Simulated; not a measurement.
# Li2MnN2: parallel and opposed starts, part 2 of 2

Wanted: the moments of Li2MnN2 and the energy of each order that was tried.

Plane-wave spin-polarised DFT; first run at LDA with U = 4 eV on Mn d; each input names its own settings.

So far, largest site moment (μB): step 2 (order 1, typed as ferro +) 2.96; step 3 (start 2: antiferro q=(0,1/2,1/2) +−) 2.86.

## Step 4: Run 3 (antiferro q=(0,1/2,0) +−) (continued)

Level of this step: LDA with U = 4 eV on Mn d; plane-wave spin-polarised DFT, collinear, default PAW files, self-consistent single point.

Site moment by atom:

```csv
atom,site moment (μB)
Li1,0.01
Li2,-0.01
Li3,-0.01
Li4,0.01
Mn5,2.86
Mn6,-2.86
N7,-0.04
N8,0.04
N9,0.04
N10,-0.04
```

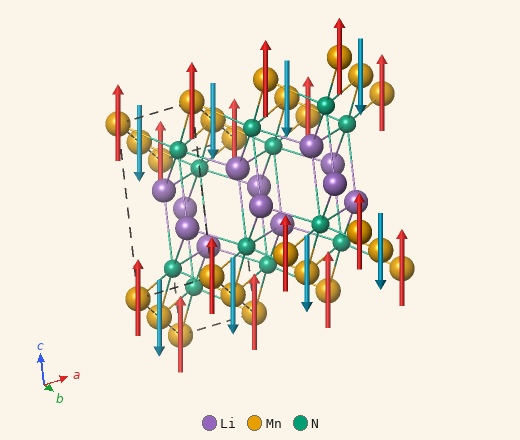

Site moment as arrows, the longest 2.86 μB. Up and down stand for the sign. Arrows give size and sign along the axis of quantisation, drawn up and down the page. The two directions have two colours. Bonds to atoms that aren't drawn are left out. 3×1×1 cells are drawn. Some periodic images of atoms are drawn too.

The run ends antiferromagnetic, with moments up to 2.86 μB, 14.8 meV an atom above the first run in free energy.

## Step 5: Run 4 (antiferro q=(0,0,1/2) +−)

A self-consistent run from these starting moments shows which magnetic state they lead to.

To compare like with like, the orbital state of the lowest run so far is carried over.

The cell is doubled to 10 atoms to hold this order.

This run holds the same structure in another cell (b 6.053 → 3.026 Å, c 5.423 → 10.846 Å).

input.yaml reads:

```yaml
crystal:
  lattice:
    - [3.0263108743, 0.0, 0.0]
    - [-1.5131554371, 2.6208620969, 0.0]
    - [0.0, 0.0, 10.8464300088]
  atoms:
    - { symbol: Li, position: [0.66666667, 0.33333333, 0.1768685] }
    - { symbol: Li, position: [0.66666667, 0.33333333, 0.6768685] }
    - { symbol: Li, position: [0.33333333, 0.66666667, 0.3231315] }
    - { symbol: Li, position: [0.33333333, 0.66666667, 0.8231315] }
    - { symbol: Mn, position: [0.0, 0.0, 0.0], spin: 4.5 }
    - { symbol: Mn, position: [0.0, 0.0, 0.5], spin: -4.5 }
    - { symbol: "N", position: [0.66666667, 0.33333333, 0.4003405] }
    - { symbol: "N", position: [0.66666667, 0.33333333, 0.9003405] }
    - { symbol: "N", position: [0.33333333, 0.66666667, 0.0996595] }
    - { symbol: "N", position: [0.33333333, 0.66666667, 0.5996595] }
magnetization:
  spin_polarized: true
kpoints:
  mp_grid: { grid: [10, 10, 3] }
hamiltonian:
  xc: lda
  hubbard:
    occupation_matrices:
      a2_more:
        matrix:
          - [0.991, 0.0, 0.0, 0.0, 0.0]
          - [0.0, 0.7889, 0.0, 0.0, -0.1497]
          - [0.0, 0.0, 0.7889, -0.1497, 0.0]
          - [0.0, 0.0, -0.1497, 0.8825, 0.0]
          - [0.0, -0.1497, 0.0, 0.0, 0.8825]
      a2_less:
        matrix:
          - [0.1015, 0.0, 0.0, 0.0, 0.0]
          - [0.0, 0.2715, 0.0, 0.0, 0.1107]
          - [0.0, 0.0, 0.2715, 0.1107, 0.0]
          - [0.0, 0.0, 0.1107, 0.1942, 0.0]
          - [0.0, 0.1107, 0.0, 0.0, 0.1942]
    sites:
      - { site: 4, l: d, u_eff: 4.0, starting_ns: [{ spin: up, occupation_matrix: a2_more }, { spin: down, occupation_matrix: a2_less }] }
      - { site: 5, l: d, u_eff: 4.0, starting_ns: [{ spin: up, occupation_matrix: a2_less }, { spin: down, occupation_matrix: a2_more }] }
    projectors: ortho-atomic
scf:
  occupations: { method: fermi_dirac, width: 0.05 }
  lower_state_search: "off"
checkpoint:
  write: ground.run
  compress: false
  write_wavefunctions: false
  write_every: 100000
```

Command:

```console
$ dft run input.yaml --threads 4 --pin off --max-ram 8192MiB --backend cpu --events-out ev --progress --plain --runs-dir out
```

Numbers of over 12 decimals in the logs are rounded to 6 here.

The log of the run:

```text
[...]
Crystal: 10 atoms, lattice volume = 86.029 Å³
Basis set: ecut = 420 eV, 1669 PW (Γ)
Bands: 46, of which v1, the nominal top of the filled ones, is band 31 counted from 1 (30 counted from 0)
Symmetry: 12 space group operations
[...]
k-points: 36 of 300
[...]
Starting moments: Σ|m| = 9 μB on 2 of 10 sites
[...]
Free energy (F): -9984.404795 eV
[...]
Internal energy: -9984.404793 eV  (E = F + TS)
E sigma→0 (E₀):  -9984.404794 eV
Entropy (-TS):   -0.000002 eV (-0.000 meV/atom)
Fermi energy:    9.629251 eV
[...]
--- Specified on-site occupations, and those of the state reported ---
  electrons in the specified blocks: 10.7334 specified, 10.7344 found
[...]
Occupation matrices written to <dir>
[key lines of the parts left out:]
SCF converged after 14 iterations
Magnetization: -0.0000 μB (31.0000 up, 31.0000 down)
```

It took 6.8 s on 4 threads of Arm Neoverse V1, shared host; peak memory 0.58 GiB; 26 s of CPU time.

The run ends antiferromagnetic, with moments up to 2.96 μB, 0.0910 meV an atom above the first run in free energy.

## Step 6: Energies of the orders

Lowest of the starts tried; no proof of the ground state. Ranking, by row:

```csv
typed order,final state,order kept,energy over the lowest (meV an atom),energy (meV a magnetic atom),largest moment (μB),net moment (μB a cell),atoms
ferro +,ferromagnetic,yes,0,0,2.962,3,5
"antiferro q=(0,0,1/2) +-",antiferromagnetic,yes,0.091,0.455,2.959,0,10
"antiferro q=(0,1/2,1/2) +-",antiferromagnetic,yes,14.77,73.84,2.862,0,10
"antiferro q=(0,1/2,0) +-",antiferromagnetic,yes,14.83,74.16,2.862,0,10
```

## Step 7: Do the couplings give these energies?

Couplings from a run on the lowest state (constrained moments), for some of the shells:

```csv
pair,distance (Å),mean J (meV),range within the shell (meV)
Mn–Mn,3.03,8.99,0
Mn–Mn,5.24,0.249,0
Mn–Mn,5.42,-0.0391,0
Mn–Mn,6.05,-1.17,0
Mn–Mn,6.21,9.8e-4,0
Mn–Mn,7.54,0.00779,0.025
Mn–Mn,8.01,-0.0185,0
Mn–Mn,8.13,-0.00267,0
```

With E = −Σ J e·e over ordered pairs, summed pair by pair out to 11.26 Å, the orders cost (meV a magnetic atom):

```csv
typed order,self-consistent,from the couplings
ferro +,0.0,0.0
"antiferro q=(0,0,1/2) +-",0.5,0.4
"antiferro q=(0,1/2,1/2) +-",73.8,72.6
"antiferro q=(0,1/2,0) +-",74.2,73.1
```

## Step 8: Outcome

| Property | Result |
| --- | --- |
| lowest state found | ferromagnetic (typed ferro +) |
| largest site moment in that state | 2.96 μB |
| net moment a cell in that state | 3 μB |
| next state | antiferromagnetic, 0.455 meV a magnetic atom higher |

In words: Of the runs that finished, the ferromagnetic state from the start «ferro +» lies lowest, with moments up to 2.96 μB, 0.45 meV a magnetic atom below the next, an antiferromagnetic state. The two lowest states lie so close that the mesh, the functional or spin–orbit coupling could swap them. The moments on Mn change by no more than 4 % between the orders, so they keep their size. The couplings rank the orders as the self-consistent runs do; the largest miss is 1.21 meV, on an order at 73.8 meV.

What this leaves open: The k meshes of the cells are not all equivalent, which blurs small differences. Only the starts of this study were tried, which is no proof of the ground state: further patterns and wavevectors are not in the ranking. The cell is a computed entry of a database, at its computed volume; whether it is the phase that this substance takes at low temperature was not checked, so the results belong to this structure alone.

[Logs and program files are shortened in this print: banners, set-up blocks, solver, clock and traceback lines can be left out without a mark of their own.]

[Logs are printed without paths, hosts, clocks, repeated set-up lines and the standing remarks that a program may print on its own settings, such as how far it seeks lower states.]

[Hosts, paths, dates, database ids (printed as entryN), source tags and the programs' standing remarks are cut or masked in the printed files.]

[Where a cell is said to come from a database of computed structures, the database is the Materials Project.]
